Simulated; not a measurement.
In doubt: masses and optical values from hybrid runs of this build are listed as unsure (in some of the runs), which bears on the screening that GW takes from such a start.

ZnGeN2 (Pna2_1), computed twice by G0W0.

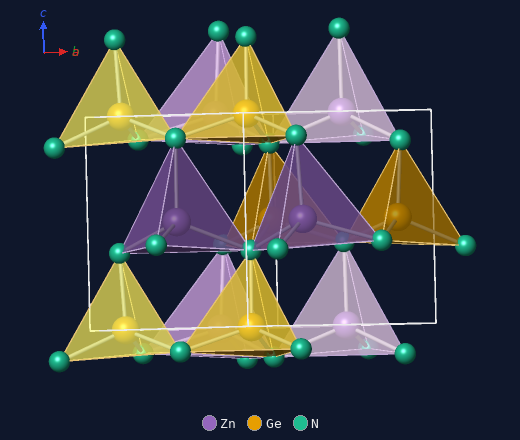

The structure (zinc purple, germanium orange, nitrogen teal). Some periodic images of atoms are drawn too.

```cif
data_structure
_symmetry_space_group_name_H-M 'P 1'
_symmetry_Int_Tables_number 1
_cell_length_a 5.4540
_cell_length_b 6.4410
_cell_length_c 5.1940
_cell_angle_alpha 90.000
_cell_angle_beta 90.000
_cell_angle_gamma 90.000
_cell_volume 182.46
loop_
_atom_site_label
_atom_site_type_symbol
_atom_site_fract_x
_atom_site_fract_y
_atom_site_fract_z
_atom_site_occupancy
Zn1 Zn 0.08435 0.62488 0.99947 1
Zn2 Zn 0.91565 0.37512 0.49947 1
Zn3 Zn 0.41565 0.12488 0.49947 1
Zn4 Zn 0.58435 0.87512 0.99947 1
Ge5 Ge 0.07710 0.12543 0.99979 1
Ge6 Ge 0.92290 0.87457 0.49979 1
Ge7 Ge 0.42290 0.62543 0.49979 1
Ge8 Ge 0.57710 0.37457 0.99979 1
N9 N 0.06674 0.11095 0.35974 1
N10 N 0.93326 0.88905 0.85974 1
N11 N 0.43326 0.61095 0.85974 1
N12 N 0.56674 0.38905 0.35974 1
N13 N 0.09677 0.63938 0.39100 1
N14 N 0.90323 0.36062 0.89100 1
N15 N 0.40323 0.13938 0.89100 1
N16 N 0.59677 0.86062 0.39100 1
```

Geometry: measured cell, ions relaxed with LDA. The runs that relaxed it are not among those shown.

The first (start HSE06, 4×2×4 mesh, 1000 empty bands, screening to 180 eV, PAW set soft_1 files; 1 × NVIDIA H100 80GB HBM3 (shared by 6 runs) with 3 threads of AMD EPYC 7R13 (Zen 3), shared host) gave, on its mesh: starting gap 3.17 eV, G0W0 gap 3.63 eV, RPA ε∞ (mean) 4.63, 6.5 min.

The second gave: starting gap 1.84 eV, G0W0 gap 3.04 eV, RPA ε∞ (mean) 6.36, 3.7 min.

Question: What was changed in the input? Choose among start, files, mesh, bands and cutoff, frequency model or another key.

Changed: start from HSE06 to LDA and frequency model from contour deformation to plasmon pole. A jump of this size in the start, with ε∞ moving the other way, marks another functional. Other changes could give like numbers; this is the one that was made.

Limits: not at the basis limit; d shell near the gap, gap tends to lie low; no spin-orbit coupling; coarse k mesh.

[Paths, hosts, dates, memory and timing lines, banners, echoed tables and standing remarks are left out of the program output.]

[Logs are printed without paths, hosts, clocks, repeated set-up lines and the standing remarks that a program may print on its own settings, such as how far it seeks lower states.]

[Runs of the session that timed out or met a known fault of the program may be left out.]

[Cells called generated may have been cut or substituted from an entry of the Crystallography Open Database or the Materials Project.]

[Hosts, paths, dates, database ids (printed as entryN), source tags and the programs' standing remarks are cut or masked in the printed files.]
